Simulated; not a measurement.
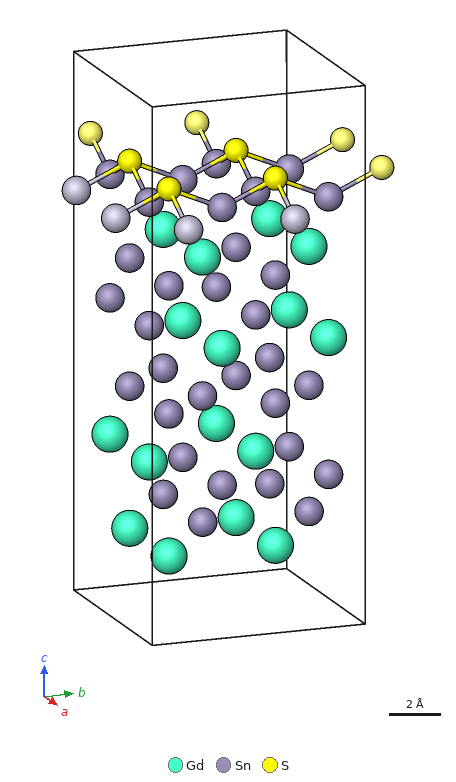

*The structure as given in the input (ball-and-stick view of the 2 × 2 repeat of the cell, with the vacuum cut short, seen slightly off an axis; neighbours outside the cell are drawn fainter). An atom can appear more than once, as a periodic image.*

# Geometry relaxation of Gd₄Sn₈S (part 1 of 4)

Gd₄Sn₈S (slab, 13 atoms in the cell), computed with DFT PBE+U, scalar-relativistic, plane waves, PAW, Ueff = 6 eV on Gd f, spin-polarised.

The structure derives from a Materials Project entry. The input holds or restrains some coordinates. Forces given for the steps count only the free coordinates. It belongs to a series of runs on one base structure; here: S put at a hollow Sn-Sn site. Figures and captions count atoms from 1; the log counts them from 0 in places.

The program's output
```
Gd: projections on atomic orbitals take those of the free atom [Kr 4d10] 4f7 5s2 5p6 5d1 6s2, of charge +0.00 (hamiltonian.pseudopotentials.projection_atoms); the dataset's partial waves leave at most 2.5e-4 of an orbital's norm unspanned inside its sphere
Sn: projections on atomic orbitals take those of the free atom [Kr] 4d10 5s2 5p2, of charge +0.00 (hamiltonian.pseudopotentials.projection_atoms); the dataset's partial waves leave at most 5.0e-6 of an orbital's norm unspanned inside its sphere
S: projections on atomic orbitals take those of the free atom [Ne] 3s2 3p4, of charge +0.00 (hamiltonian.pseudopotentials.projection_atoms); the dataset's partial waves leave at most 1.6e-7 of an orbital's norm unspanned inside its sphere
Engine: dft, aarch64-unknown-linux-gnu
Pseudopotentials: kind: paw
Pseudopotential: Gd, paw, valence charge 18, recommended cutoff 420 eV (normal), Gd.paw
Pseudopotential: Sn, paw, valence charge 14, recommended cutoff 420 eV (normal), Sn.paw
Pseudopotential: S, paw, valence charge 6, recommended cutoff 420 eV (normal), S.paw
Functional definition: PBE
  parameter kappa = 0.804
  parameter beta = 0.06672455060314922
  exchange = pbe_x(kappa = kappa, mu = beta*pi^2/3)
  correlation = pbe_c(beta = beta)
Crystal: 13 atoms, lattice volume = 649.732 Å³
Basis set: ecut = 420 eV, 12807 PW (Γ), exchange–correlation on 60×60×450 points (8 copies of the dense FFT grid, shifted against one another)
Bands: 135, of which v1, the nominal top of the filled ones, is band 95 counted from 1 (94 counted from 0)
Symmetry: 2 space group operations
k-points: 16 of 36 (time reversal used)
Non-local potential: Gd, projectors of the file, l = 0: 3, l = 1: 2, l = 2: 2, l = 3: 3
Non-local potential: Sn, projectors of the file, l = 0: 2, l = 1: 2, l = 2: 2, l = 3: 2
Non-local potential: S, projectors of the file, l = 0: 2, l = 1: 2, l = 2: 2
PAW form: soft (Blöchl's): semilocal exchange-correlation on the pseudo side does not see the compensation charge
PAW one-centre angular grid: Gd, 590 points (default); XC on 64 Gauss nodes
PAW one-centre angular grid: Sn, 590 points (default); XC on 64 Gauss nodes
PAW one-centre angular grid: S, 110 points (default); XC on 64 Gauss nodes
Initial density: superposition of atomic densities (neutral atoms: chi_scale 0, normalization atom)
Starting moments: Σ|m| = 33.45 μB on 5 of 13 sites
Initial wavefunctions: pseudopotential atomic-orbital guess
Functional: x = pbe(κ = 0.804, μ = 0.2195149727645171), c = pbe(β = 0.06672455060314922)
SCF iter   1: F=—  HF=-86419.842747 eV  |F-HF|=—  |Δ(HF+E_count)|=         —  Δρ=1.24e-1 (↑9.67e-2 ↓1.24e-1)  dr2=2.36e1  dr2_m=7.20e1  M=30.217 μB ∫|m|=31.141 μB  β_m=0.30  ethr=3.10e-3  p=0.000 e·Å  D=2.54e-8 V/Å  ΔV_dip=-0.00 eV  dr2_dipole=4.81e-1  V_vac-E_F(+/−)=5.84/5.84 eV  ⟨swp⟩=9.1  Hψ=20057  notcnv=0  defer=3
efield: sawtooth ramp at fractional position 0.9636 (placed from the atoms, in the widest stretch of the axis that holds none; the zero of the levels goes with the place), width 0.0400; the density the first Hamiltonian is built on has a dipole p = 0.000 e·Å; the dipole correction subtracts the counter field D = 2.54e-8 V/Å, which shifts the + side's vacuum level by -0.00 eV against the − side's; the planar-averaged density in the ramp window peaks in size at 4.4e-8 e/Å³
preconditioner: auto → none  [metal: Δε(μ)=0.011 eV  Ē_g=17.382 eV  σ=0.100 eV  W_gap=0.06  n_scr=138 (ndim 8)  ℏωp=19.7 eV  f_vac=0.447  D(μ)=5.78/eV (n_scr^D=12)  sad-step TF]
SCF iter   2: F=—  HF=-86424.045412 eV  |F-HF|=—  |Δ(HF+E_count)|=    4.20e0  Δρ=8.76e-2 (↑7.33e-2 ↓8.76e-2)  dr2=1.66e1  dr2_m=3.83e1  M=29.925 μB ∫|m|=30.873 μB  β_m=0.30  ethr=3.10e-3  p=-0.000 e·Å  D=-4.59e-7 V/Å  ΔV_dip=0.00 eV  dr2_dipole=4.76e-1  V_vac-E_F(+/−)=5.87/5.87 eV  ⟨swp⟩=2.8  Hψ=7906  notcnv=0  defer=578  κ⁻¹=1.0e0(r=1)
SCF iter   3: F=—  HF=-86471.008954 eV  |F-HF|=—  |Δ(HF+E_count)|=    4.70e1  Δρ=2.23e-1 (↑6.84e-2 ↓2.23e-1)  dr2=4.85e3  dr2_m=6.55e1  M=23.707 μB ∫|m|=24.155 μB  β_m=0.30  ethr=3.10e-3  p=-0.548 e·Å  D=-1.53e-1 V/Å  ΔV_dip=5.05 eV  dr2_dipole=2.44e3  V_vac-E_F(+/−)=5.01/-0.04 eV  ⟨swp⟩=8.8  Hψ=16267  notcnv=0  defer=620  κ⁻¹=1.5e-4(r=2)
SCF iter   4: F=—  HF=-86437.987921 eV  |F-HF|=—  |Δ(HF+E_count)|=    3.30e1  Δρ=7.80e-2 (↑7.47e-2 ↓7.80e-2)  dr2=7.77e2  dr2_m=3.30e1  M=29.786 μB ∫|m|=30.025 μB  β_m=0.30  ethr=3.10e-3  p=0.384 e·Å  D=1.07e-1 V/Å  ΔV_dip=-3.54 eV  dr2_dipole=4.76e2  V_vac-E_F(+/−)=0.50/4.03 eV  ⟨swp⟩=6.2  Hψ=11950  notcnv=0  defer=671  κ⁻¹=5.1e-5(r=3)
SCF iter   5: F=—  HF=-86427.201703 eV  |F-HF|=—  |Δ(HF+E_count)|=    1.08e1  Δρ=5.77e-2 (↑4.96e-2 ↓5.77e-2)  dr2=8.62e0  dr2_m=1.71e1  M=29.287 μB ∫|m|=29.889 μB  β_m=0.30  ethr=3.10e-3  p=-0.131 e·Å  D=-3.64e-2 V/Å  ΔV_dip=1.20 eV  dr2_dipole=3.73e-1  V_vac-E_F(+/−)=4.91/3.71 eV  ⟨swp⟩=6.3  Hψ=9800  notcnv=0  defer=581  κ⁻¹=4.6e-5(r=4)
SCF iter   6: F=—  HF=-86428.078692 eV  |F-HF|=—  |Δ(HF+E_count)|=   8.77e-1  Δρ=4.14e-2 (↑3.52e-2 ↓4.14e-2)  dr2=3.86e0  dr2_m=8.67e0  M=29.324 μB ∫|m|=29.901 μB  β_m=0.30  ethr=3.10e-3  p=-0.201 e·Å  D=-5.59e-2 V/Å  ΔV_dip=1.85 eV  dr2_dipole=5.74e-1  V_vac-E_F(+/−)=5.22/3.37 eV  ⟨swp⟩=4.3  Hψ=7345  notcnv=0  defer=603  κ⁻¹=2.6e-5(r=5)
SCF iter   7: F=—  HF=-86428.481100 eV  |F-HF|=—  |Δ(HF+E_count)|=   4.02e-1  Δρ=2.99e-2 (↑2.47e-2 ↓2.99e-2)  dr2=1.21e0  dr2_m=4.41e0  M=29.223 μB ∫|m|=29.786 μB  β_m=0.30  ethr=2.03e-3  p=-0.154 e·Å  D=-4.28e-2 V/Å  ΔV_dip=1.42 eV  dr2_dipole=3.68e-1  V_vac-E_F(+/−)=4.73/3.31 eV  ⟨swp⟩=4.2  Hψ=7291  notcnv=0  defer=596  κ⁻¹=1.1e-5(r=6)
SCF iter   8: F=—  HF=-86428.698109 eV  |F-HF|=—  |Δ(HF+E_count)|=   2.17e-1  Δρ=2.15e-2 (↑1.75e-2 ↓2.15e-2)  dr2=1.25e0  dr2_m=2.25e0  M=29.197 μB ∫|m|=29.750 μB  β_m=0.30  ethr=6.38e-4  p=-0.167 e·Å  D=-4.66e-2 V/Å  ΔV_dip=1.54 eV  dr2_dipole=4.17e-1  V_vac-E_F(+/−)=4.56/3.02 eV  ⟨swp⟩=4.8  Hψ=7258  notcnv=0  defer=594  κ⁻¹=3.3e-6(r=7)
SCF iter   9: F=—  HF=-86428.782371 eV  |F-HF|=—  |Δ(HF+E_count)|=   8.43e-2  Δρ=1.54e-2 (↑1.24e-2 ↓1.54e-2)  dr2=3.59e-1  dr2_m=1.15e0  M=29.189 μB ∫|m|=29.731 μB  β_m=1.20  ethr=6.38e-4  p=-0.173 e·Å  D=-4.81e-2 V/Å  ΔV_dip=1.59 eV  dr2_dipole=1.64e-1  V_vac-E_F(+/−)=4.34/2.75 eV  ⟨swp⟩=3.9  Hψ=6975  notcnv=0  defer=612
Mixer restart at iter 9: flushing history
spin-set hold released at iteration 9 (site moments contracting): the magnetisation degrees of freedom join the quasi-Newton model from the next iteration; the mixer history was flushed
SCF iter  10: F=—  HF=-86433.547270 eV  |F-HF|=—  |Δ(HF+E_count)|=    4.76e0  Δρ=1.38e-2 (↑1.38e-2 ↓1.10e-2)  dr2=4.27e2  dr2_m=7.21e-2  M=29.550 μB ∫|m|=30.013 μB  β_m=1.20  ethr=1.89e-4  p=-0.498 e·Å  D=-1.39e-1 V/Å  ΔV_dip=4.59 eV  dr2_dipole=3.41e2  V_vac-E_F(+/−)=5.78/1.19 eV  ⟨swp⟩=6.6  Hψ=14640  notcnv=0  defer=624  κ⁻¹=1.0e0(r=1)
SCF iter  11: F=—  HF=-86428.728457 eV  |F-HF|=—  |Δ(HF+E_count)|=    4.82e0  Δρ=2.65e-3 (↑2.65e-3 ↓1.76e-3)  dr2=4.34e0  dr2_m=1.71e-2  M=29.043 μB ∫|m|=29.589 μB  β_m=1.20  ethr=1.89e-4  p=-0.133 e·Å  D=-3.71e-2 V/Å  ΔV_dip=1.23 eV  dr2_dipole=2.71e0  V_vac-E_F(+/−)=4.04/2.82 eV  ⟨swp⟩=5.5  Hψ=7904  notcnv=0  defer=609  κ⁻¹=1.0e-3(r=2)
SCF iter  12: F=—  HF=-86429.324546 eV  |F-HF|=—  |Δ(HF+E_count)|=   5.96e-1  Δρ=3.72e-3 (↑3.72e-3 ↓3.43e-3)  dr2=2.06e1  dr2_m=5.99e-3  M=28.882 μB ∫|m|=29.546 μB  β_m=1.20  ethr=1.89e-4  p=-0.186 e·Å  D=-5.18e-2 V/Å  ΔV_dip=1.72 eV  dr2_dipole=2.63e0  V_vac-E_F(+/−)=4.89/3.18 eV  ⟨swp⟩=5.3  Hψ=7730  notcnv=0  defer=613  κ⁻¹=4.3e-4(r=3)
SCF iter  13: F=—  HF=-86428.818026 eV  |F-HF|=—  |Δ(HF+E_count)|=   5.07e-1  Δρ=7.52e-4 (↑7.52e-4 ↓7.37e-4)  dr2=1.94e-1  dr2_m=1.77e-4  M=29.041 μB ∫|m|=29.564 μB  β_m=1.20  ethr=1.89e-4  p=-0.144 e·Å  D=-4.01e-2 V/Å  ΔV_dip=1.33 eV  dr2_dipole=1.22e-1  V_vac-E_F(+/−)=4.20/2.88 eV  ⟨swp⟩=4.2  Hψ=7110  notcnv=0  defer=625  κ⁻¹=6.7e-5(r=4)
SCF iter  14: F=—  HF=-86428.831057 eV  |F-HF|=—  |Δ(HF+E_count)|=   1.30e-2  Δρ=6.01e-4 (↑4.91e-4 ↓6.01e-4)  dr2=1.22e-1  dr2_m=9.53e-5  M=29.066 μB ∫|m|=29.587 μB  β_m=1.20  ethr=1.02e-4  p=-0.161 e·Å  D=-4.47e-2 V/Å  ΔV_dip=1.48 eV  dr2_dipole=5.58e-2  V_vac-E_F(+/−)=4.26/2.78 eV  ⟨swp⟩=2.6  Hψ=5802  notcnv=0  defer=611  κ⁻¹=3.5e-6(r=5)
SCF iter  15: F=—  HF=-86428.882812 eV  |F-HF|=—  |Δ(HF+E_count)|=   5.18e-2  Δρ=3.40e-4 (↑3.40e-4 ↓3.32e-4)  dr2=1.84e-2  dr2_m=1.97e-5  M=29.094 μB ∫|m|=29.605 μB  β_m=1.20  ethr=6.42e-5  p=-0.163 e·Å  D=-4.53e-2 V/Å  ΔV_dip=1.50 eV  dr2_dipole=9.98e-3  V_vac-E_F(+/−)=4.18/2.68 eV  ⟨swp⟩=3.1  Hψ=4989  notcnv=0  defer=608  κ⁻¹=2.7e-6(r=6)
SCF iter  16: F=—  HF=-86428.908831 eV  |F-HF|=—  |Δ(HF+E_count)|=   2.60e-2  Δρ=2.29e-4 (↑2.29e-4 ↓1.54e-4)  dr2=1.47e-2  dr2_m=5.42e-5  M=29.130 μB ∫|m|=29.638 μB  β_m=1.20  ethr=9.71e-6  p=-0.173 e·Å  D=-4.81e-2 V/Å  ΔV_dip=1.59 eV  dr2_dipole=1.12e-2  V_vac-E_F(+/−)=4.21/2.62 eV  ⟨swp⟩=2.3  Hψ=7984  notcnv=0  defer=599  κ⁻¹=1.5e-6(r=7)
SCF iter  17: F=—  HF=-86428.914749 eV  |F-HF|=—  |Δ(HF+E_count)|=   5.92e-3  Δρ=1.09e-4 (↑1.07e-4 ↓1.09e-4)  dr2=1.09e-2  dr2_m=1.16e-5  M=29.133 μB ∫|m|=29.646 μB  β_m=1.20  ethr=7.72e-6  p=-0.171 e·Å  D=-4.76e-2 V/Å  ΔV_dip=1.57 eV  dr2_dipole=6.61e-3  V_vac-E_F(+/−)=4.17/2.60 eV  ⟨swp⟩=2.0  Hψ=6250  notcnv=0  defer=601  κ⁻¹=3.7e-7(r=8)
SCF iter  18: F=—  HF=-86428.914816 eV  |F-HF|=—  |Δ(HF+E_count)|=   6.73e-5  Δρ=6.45e-5 (↑4.56e-5 ↓6.45e-5)  dr2=1.52e-3  dr2_m=3.22e-6  M=29.124 μB ∫|m|=29.639 μB  β_m=1.20  ethr=5.73e-6  p=-0.170 e·Å  D=-4.73e-2 V/Å  ΔV_dip=1.57 eV  dr2_dipole=7.88e-4  V_vac-E_F(+/−)=4.17/2.61 eV  ⟨swp⟩=1.2  Hψ=3914  notcnv=0  defer=597  κ⁻¹=1.1e-7(r=8)
SCF iter  19: F=—  HF=-86428.914811 eV  |F-HF|=—  |Δ(HF+E_count)|=   5.34e-6  Δρ=2.36e-5 (↑2.36e-5 ↓2.34e-5)  dr2=3.60e-5  dr2_m=7.59e-7  M=29.116 μB ∫|m|=29.631 μB  β_m=1.20  ethr=8.00e-7  p=-0.169 e·Å  D=-4.70e-2 V/Å  ΔV_dip=1.55 eV  dr2_dipole=2.71e-5  V_vac-E_F(+/−)=4.17/2.62 eV  ⟨swp⟩=1.6  Hψ=4055  notcnv=0  defer=595  κ⁻¹=2.7e-7(r=8)
SCF iter  20: F=-86428.914813 eV  HF=-86428.914822 eV  |F-HF|=9.05e-6  |Δ(HF+E_count)|=   1.19e-5  Δρ=1.28e-5 (↑1.28e-5 ↓1.23e-5)  dr2=6.55e-6  dr2_m=2.86e-8  M=29.115 μB ∫|m|=29.630 μB  ethr=1.18e-8  p=-0.169 e·Å  D=-4.71e-2 V/Å  ΔV_dip=1.56 eV  dr2_dipole=2.55e-6  V_vac-E_F(+/−)=4.17/2.61 eV  ⟨swp⟩=25.3  Hψ=53922  notcnv=0
SCF 1 converged in 20 iterations: F = -86428.914813 eV  dr2 = 6.55e-6
  Residual-converged pass: ⟨swp⟩=1.1  Hψ=4458  notcnv=0  max |occ|·‖R‖ = 7.0e-9 eV (tolerance 1.0e-8 eV)  dr2=6.55e-6  dr2_m=2.86e-8  dr2_onsite=1.61e-5  max |Δocc| = 1.2e-11
  greatest PAW one-centre occupation: 0.998 electrons in one spin orbital (limit 2), on the Gd atom at site 0 (counted from 0), in its partial waves of l = 0
relax step   1: F+E_penalty+E_count = -86428.91481340 eV  Δ(F+E_penalty+E_count) = +0.000e0 eV  max|allowed force component| = 3.676e0 eV/Å  Δτ_max = 0.0000 Å  (20 SCF iters, dr2 threshold 2.25e-5 eV, accepted)
Initial density: handed on by an earlier stage of this run
Starting moments: Σ|m| = 33.45 μB on 5 of 13 sites; this step starts from the density that it was given
Initial wavefunctions: those handed on with the density
iter 1 solved again at ethr=2.08e-4 eV; its pass at ethr=3.10e-3 eV (dr2=3.96e-1 eV) is discarded
```

Time and hardware: the PBE+U relaxation behind this (13 atoms in its input) took 15 min of wall time on 8 threads of Arm Neoverse N1, with a peak memory of 4.9 GiB. Command: `dft run input.yaml --threads 8 --pin off --max-ram 14336MiB --backend cpu --events-out ev --progress --plain --runs-dir out`. The host was shared with other jobs. The program was a development build.
